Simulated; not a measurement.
# Li2ZrN2: energy and stress against strain

Aim: for Li2ZrN2, strain the cell along the Voigt pattern (0, 0, 0, 0, 1, 0).

Computed with an electronic-structure code (DFT PBE, scalar-relativistic, plane waves, PAW, unless a step's input says otherwise).

## Step 1: The starting structure

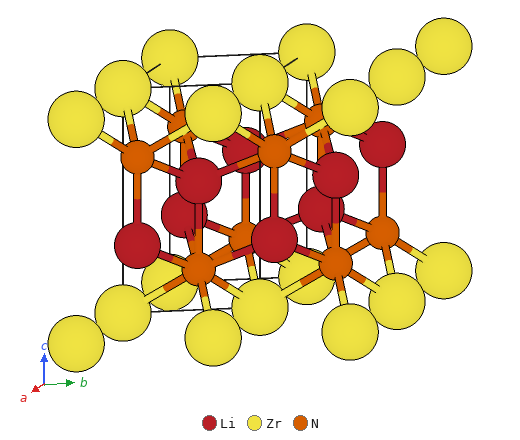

Start, viewed slightly off an axis; lithium red, zirconium yellow, nitrogen orange. 2×2×1 cells are drawn. Atoms on the faces are drawn again on the opposite ones.

Coordinates:

```xyz
5
Lattice="3.2783 0.0000 0.0000 -1.6392 2.8391 0.0000 0.0000 0.0000 5.4338" Properties=species:S:1:pos:R:3 pbc="T T T"
Li    1.6392    0.9464    2.0843
Li    0.0000    1.8927    3.3495
Zr    0.0000    0.0000    0.0000
N     1.6392    0.9464    4.2215
N     0.0000    1.8927    1.2123
```

It goes back to a database entry, which need not be the stable form.

No relaxation comes first: the listed cell is the starting point.

## Step 2: The reference cell

The reference gives a free energy of -5366.9074 eV, pressure 1.57 GPa, largest force 0.062 eV/Å and gap on the mesh 1.77 eV. It was computed beforehand with the settings of the runs below.

## Step 3: Next: energy and stress against strain

The cell is strained by ε times the Voigt pattern (0, 0, 0, 0, 1, 0) (xx, yy, zz, yz, xz, xy; engineering shear), with fractional coordinates fixed (clamped ions). The stress on the pattern is the sum of the stress components weighted by it, tension positive.

## Step 4: ε = -0.1000

input.yaml reads:

```yaml
crystal:
  lattice:
    - [3.2783064705, 0.0, -0.1639153235]
    - [-1.6391532353, 2.8390966849, 0.0819576618]
    - [-0.2716905545, 0.0, 5.43381109]
  atoms:
    - { symbol: Li, position: [0.6666666667, 0.3333333333, 0.38357328] }
    - { symbol: Li, position: [0.3333333333, 0.6666666667, 0.61642672] }
    - { symbol: Zr, position: [0.0, 0.0, 0.0] }
    - { symbol: "N", position: [0.6666666667, 0.3333333333, 0.77689523] }
    - { symbol: "N", position: [0.3333333333, 0.6666666667, 0.22310477] }
basis:
  ecutwfc: 420
kpoints:
  mp_grid: { grid: [9, 9, 6] }
hamiltonian:
  xc: pbe
scf:
  occupations: { method: gaussian, width: 0.05 }
output:
  forces: true
  stress: true
  eigenvalues: true
```

Standard output (excerpt; [...] marks lines left out):

```text
Warning: RAYON_NUM_THREADS=1 ignored (pool sized by the plan → 1); use --threads N
[...]
Pseudopotentials: kind: paw
Pseudopotential: Li, paw, valence charge 3, recommended cutoff 420 eV (normal), Li.paw
Pseudopotential: Zr, paw, valence charge 12, recommended cutoff 420 eV (normal), Zr.paw
Pseudopotential: N, paw, valence charge 5, recommended cutoff 420 eV (normal), N.paw
Functional definition: PBE
[...]
Crystal: 5 atoms, lattice volume = 50.448 Å³
Basis set: ecut = 420 eV, 1017 PW (Γ), exchange–correlation on 48×48×80 points (8 copies of the dense FFT grid, shifted against one another)
Bands: 19, of which v1, the nominal top of the filled ones, is band 14 counted from 1 (13 counted from 0)
Symmetry: 2 space group operations
Space group: P-1 (ITA 2), of the structure as read, at distance tolerance 3.7e-5 Å
k-points: 244 of 486
[...]
SCF iter   1: F=—  HF=-5366.683236 eV  |F-HF|=—  |Δ(HF+E_count)|=         —  Δρ=1.91e-3  dr2=1.40e-3  ethr=1.77e-3  ⟨swp⟩=5.8  Hψ=20726  notcnv=0
[...]
SCF iter   6: F=-5366.683076 eV  HF=-5366.683076 eV  |F-HF|=5.24e-10  |Δ(HF+E_count)|=   1.42e-8  Δρ=2.28e-6  dr2=1.51e-9  ethr=1.19e-10  ⟨swp⟩=2.0  Hψ=14424  notcnv=0
[...]
SCF converged after 6 iterations
Free energy (F): -5366.683076 eV
[...]
E sigma→0 (E₀):  -5366.683076 eV
Fermi energy:    10.419005 eV
[...]
--- Forces (eV/Å), atoms counted from 1 ---
  atom   1  Li     0.09119705    -0.01759780     0.06090055
  atom   2  Li    -0.09119705     0.01759780    -0.06090055
  atom   3  Zr     0.00000000     0.00000000     0.00000000
  atom   4  N     -0.73126347     0.07156962    -0.22374114
  atom   5  N      0.73126347    -0.07156962     0.22374114
[...]
--- Stress (GPa, compression-positive) ---
        3.841854       1.185519      14.149493
        1.185518       2.395259      -0.831377
       14.149492      -0.831378       3.925726
  P = ⅓ Tr σ = 3.3876 GPa (33.876 kbar)
--- Band table (eV; the first three rows and the last of 244) ---
  k-point 0: bands = ["-38.3215", "-34.7471", "-34.5616", "-16.5792", "-16.0965", "-16.0373", "-3.8240", "-2.2105", "5.0872", "6.6805", "7.0132", "9.2060", "9.6379", "9.7420", "12.3815", "12.7455", "13.3171", "14.3730"]
[...]
```

Run time: 10 s. Hardware: 1 thread of an Arm CPU, shared host; peak memory 0.47 GiB.

## Step 5: At ε = 0.0750

Edit input.yaml of step 4 so:

```diff
@@ -2,5 +2,5 @@
   lattice:
-    - [3.2783064705, 0.0, -0.1639153235]
-    - [-1.6391532353, 2.8390966849, 0.0819576618]
-    - [-0.2716905545, 0.0, 5.43381109]
+    - [3.2783064705, 0.0, 0.1229364926]
+    - [-1.6391532353, 2.8390966849, -0.0614682463]
+    - [0.2037679159, 0.0, 5.43381109]
   atoms:
```

Standard output (excerpt; [...] marks lines left out):

```text
Warning: RAYON_NUM_THREADS=1 ignored (pool sized by the plan → 1); use --threads N
[...]
Pseudopotentials: kind: paw
Pseudopotential: Li, paw, valence charge 3, recommended cutoff 420 eV (normal), Li.paw
Pseudopotential: Zr, paw, valence charge 12, recommended cutoff 420 eV (normal), Zr.paw
Pseudopotential: N, paw, valence charge 5, recommended cutoff 420 eV (normal), N.paw
Functional definition: PBE
[...]
Crystal: 5 atoms, lattice volume = 50.504 Å³
Basis set: ecut = 420 eV, 997 PW (Γ), exchange–correlation on 48×48×80 points (8 copies of the dense FFT grid, shifted against one another)
Bands: 19, of which v1, the nominal top of the filled ones, is band 14 counted from 1 (13 counted from 0)
Symmetry: 2 space group operations
Space group: P-1 (ITA 2), of the structure as read, at distance tolerance 3.7e-5 Å
k-points: 244 of 486
[...]
SCF converged after 6 iterations
Free energy (F): -5366.781707 eV
[...]
E sigma→0 (E₀):  -5366.781707 eV
Fermi energy:    10.420967 eV
[...]
--- Forces (eV/Å), atoms counted from 1 ---
  atom   1  Li    -0.06578417    -0.00988458     0.02582365
  atom   2  Li     0.06578417     0.00988458    -0.02582365
  atom   3  Zr     0.00000000     0.00000000     0.00000000
  atom   4  N      0.53970589     0.03991387    -0.15275614
  atom   5  N     -0.53970589    -0.03991387     0.15275614
[...]
--- Stress (GPa, compression-positive) ---
        2.821171      -0.961341     -10.563037
       -0.961340       2.006214      -0.468204
      -10.563036      -0.468205       2.937890
  P = ⅓ Tr σ = 2.5884 GPa (25.884 kbar)
--- Band table (eV; the first three rows and the last of 244) ---
  k-point 0: bands = ["-38.3473", "-34.7459", "-34.5631", "-16.5978", "-16.1102", "-16.0650", "-3.8342", "-2.2427", "5.0759", "6.7203", "6.9696", "9.2107", "9.6210", "9.6864", "12.4256", "12.7083", "13.2763", "14.4400"]
[...]
```

It took 10 s on 1 thread of an Arm CPU, shared host; peak memory 0.46 GiB.

## Step 6: At ε = -0.0500

Edit input.yaml of step 5 so:

```diff
@@ -2,5 +2,5 @@
   lattice:
-    - [3.2783064705, 0.0, 0.1229364926]
-    - [-1.6391532353, 2.8390966849, -0.0614682463]
-    - [0.2037679159, 0.0, 5.43381109]
+    - [3.2783064705, 0.0, -0.0819576618]
+    - [-1.6391532353, 2.8390966849, 0.0409788309]
+    - [-0.1358452772, 0.0, 5.43381109]
   atoms:
```

Standard output (excerpt; [...] marks lines left out):

```text
[...]
SCF converged after 6 iterations
Free energy (F): -5366.851695 eV
[...]
E sigma→0 (E₀):  -5366.851695 eV
Fermi energy:    10.432874 eV
[...]
--- Forces (eV/Å), atoms counted from 1 ---
  atom   1  Li     0.04260349    -0.00438915     0.00075383
  atom   2  Li    -0.04260349     0.00438915    -0.00075383
  atom   3  Zr     0.00000000     0.00000000     0.00000000
  atom   4  N     -0.35563893     0.01763323    -0.10214300
  atom   5  N      0.35563893    -0.01763323     0.10214300
[...]
--- Stress (GPa, compression-positive) ---
        2.096735       0.675227       7.018577
        0.675226       1.734125      -0.208291
        7.018576      -0.208291       2.231225
  P = ⅓ Tr σ = 2.0207 GPa (20.207 kbar)
--- Band table (eV; the first three rows and the last of 244) ---
  k-point 0: bands = ["-38.3657", "-34.7450", "-34.5641", "-16.6112", "-16.1177", "-16.0871", "-3.8415", "-2.2657", "5.0675", "6.7604", "6.9266", "9.2156", "9.6089", "9.6439", "12.4719", "12.6650", "13.2475", "14.4957"]
[...]
```

It took 10 s on 1 thread of an Arm CPU, shared host; peak memory 0.46 GiB.

## Step 7: At ε = 0.0250

Edit input.yaml of step 6 so:

```diff
@@ -2,5 +2,5 @@
   lattice:
-    - [3.2783064705, 0.0, -0.0819576618]
-    - [-1.6391532353, 2.8390966849, 0.0409788309]
-    - [-0.1358452772, 0.0, 5.43381109]
+    - [3.2783064705, 0.0, 0.0409788309]
+    - [-1.6391532353, 2.8390966849, -0.0204894154]
+    - [0.0679226386, 0.0, 5.43381109]
   atoms:
```

Standard output (excerpt; [...] marks lines left out):

```text
Warning: RAYON_NUM_THREADS=1 ignored (pool sized by the plan → 1); use --threads N
[...]
Pseudopotentials: kind: paw
Pseudopotential: Li, paw, valence charge 3, recommended cutoff 420 eV (normal), Li.paw
Pseudopotential: Zr, paw, valence charge 12, recommended cutoff 420 eV (normal), Zr.paw
Pseudopotential: N, paw, valence charge 5, recommended cutoff 420 eV (normal), N.paw
Functional definition: PBE
[...]
Crystal: 5 atoms, lattice volume = 50.567 Å³
Basis set: ecut = 420 eV, 1011 PW (Γ), exchange–correlation on 48×48×80 points (8 copies of the dense FFT grid, shifted against one another)
Bands: 19, of which v1, the nominal top of the filled ones, is band 14 counted from 1 (13 counted from 0)
Symmetry: 2 space group operations
Space group: P-1 (ITA 2), of the structure as read, at distance tolerance 3.7e-5 Å
k-points: 244 of 486
[...]
SCF converged after 6 iterations
Free energy (F): -5366.893465 eV
[...]
E sigma→0 (E₀):  -5366.893465 eV
Fermi energy:    10.455620 eV
[...]
--- Forces (eV/Å), atoms counted from 1 ---
  atom   1  Li    -0.02092920    -0.00109716    -0.01430668
  atom   2  Li     0.02092920     0.00109716     0.01430668
  atom   3  Zr     0.00000000     0.00000000     0.00000000
  atom   4  N      0.17656268     0.00439570    -0.07177190
  atom   5  N     -0.17656268    -0.00439570     0.07177190
[...]
--- Stress (GPa, compression-positive) ---
        1.663777      -0.347866      -3.502177
       -0.347866       1.573126      -0.052175
       -3.502176      -0.052174       1.806667
  P = ⅓ Tr σ = 1.6812 GPa (16.812 kbar)
--- Band table (eV; the first three rows and the last of 244) ---
  k-point 0: bands = ["-38.3768", "-34.7445", "-34.5647", "-16.6193", "-16.1190", "-16.1036", "-3.8459", "-2.2795", "5.0625", "6.8011", "6.8842", "9.2197", "9.6026", "9.6166", "12.5200", "12.6179", "13.2305", "14.5326"]
[...]
```

It took 10 s on 1 thread of an Arm CPU, shared host; peak memory 0.47 GiB.

## Step 8: The scan collected

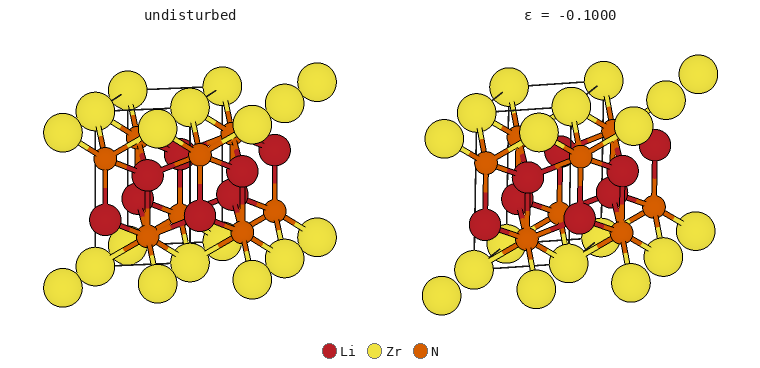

The undisturbed cell and the costliest point of the scan, at one scale, with neighbouring cells.

The scan, with free energies counted from the undisturbed cell:

```csv
ε,ΔE (meV/atom),stress on the pattern (GPa),pressure (GPa),gap on the mesh (eV)
-0.1000,44.9,-14.15,3.4,1.36
-0.0500,11.1,-7.02,2.0,1.58
0.0000,0.0,0.00,1.6,1.77
0.0250,2.8,3.50,1.7,1.68
0.0750,25.1,10.56,2.6,1.47
```

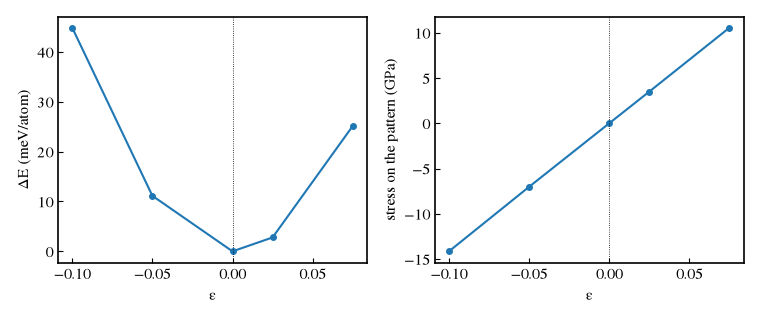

ΔE and stress on the pattern along the scan.

## Step 9: What came out

```
                                                              quantity    value
slope of the stress at ε = 0, from the points at -0.0500, 0 and 0.0250  140 GPa
```

What this shows: The slope of the stress at zero strain, 140 GPa, estimates C55 with clamped ions in this Cartesian frame; letting the atoms relax could not make it stiffer. The step is wide, so higher orders mix in. The reference stands under 1.6 GPa, so this is no zero-stress constant. The undisturbed cell stays the lowest of the sampled points. The gap on the mesh stays between 1.36 and 1.77 eV.
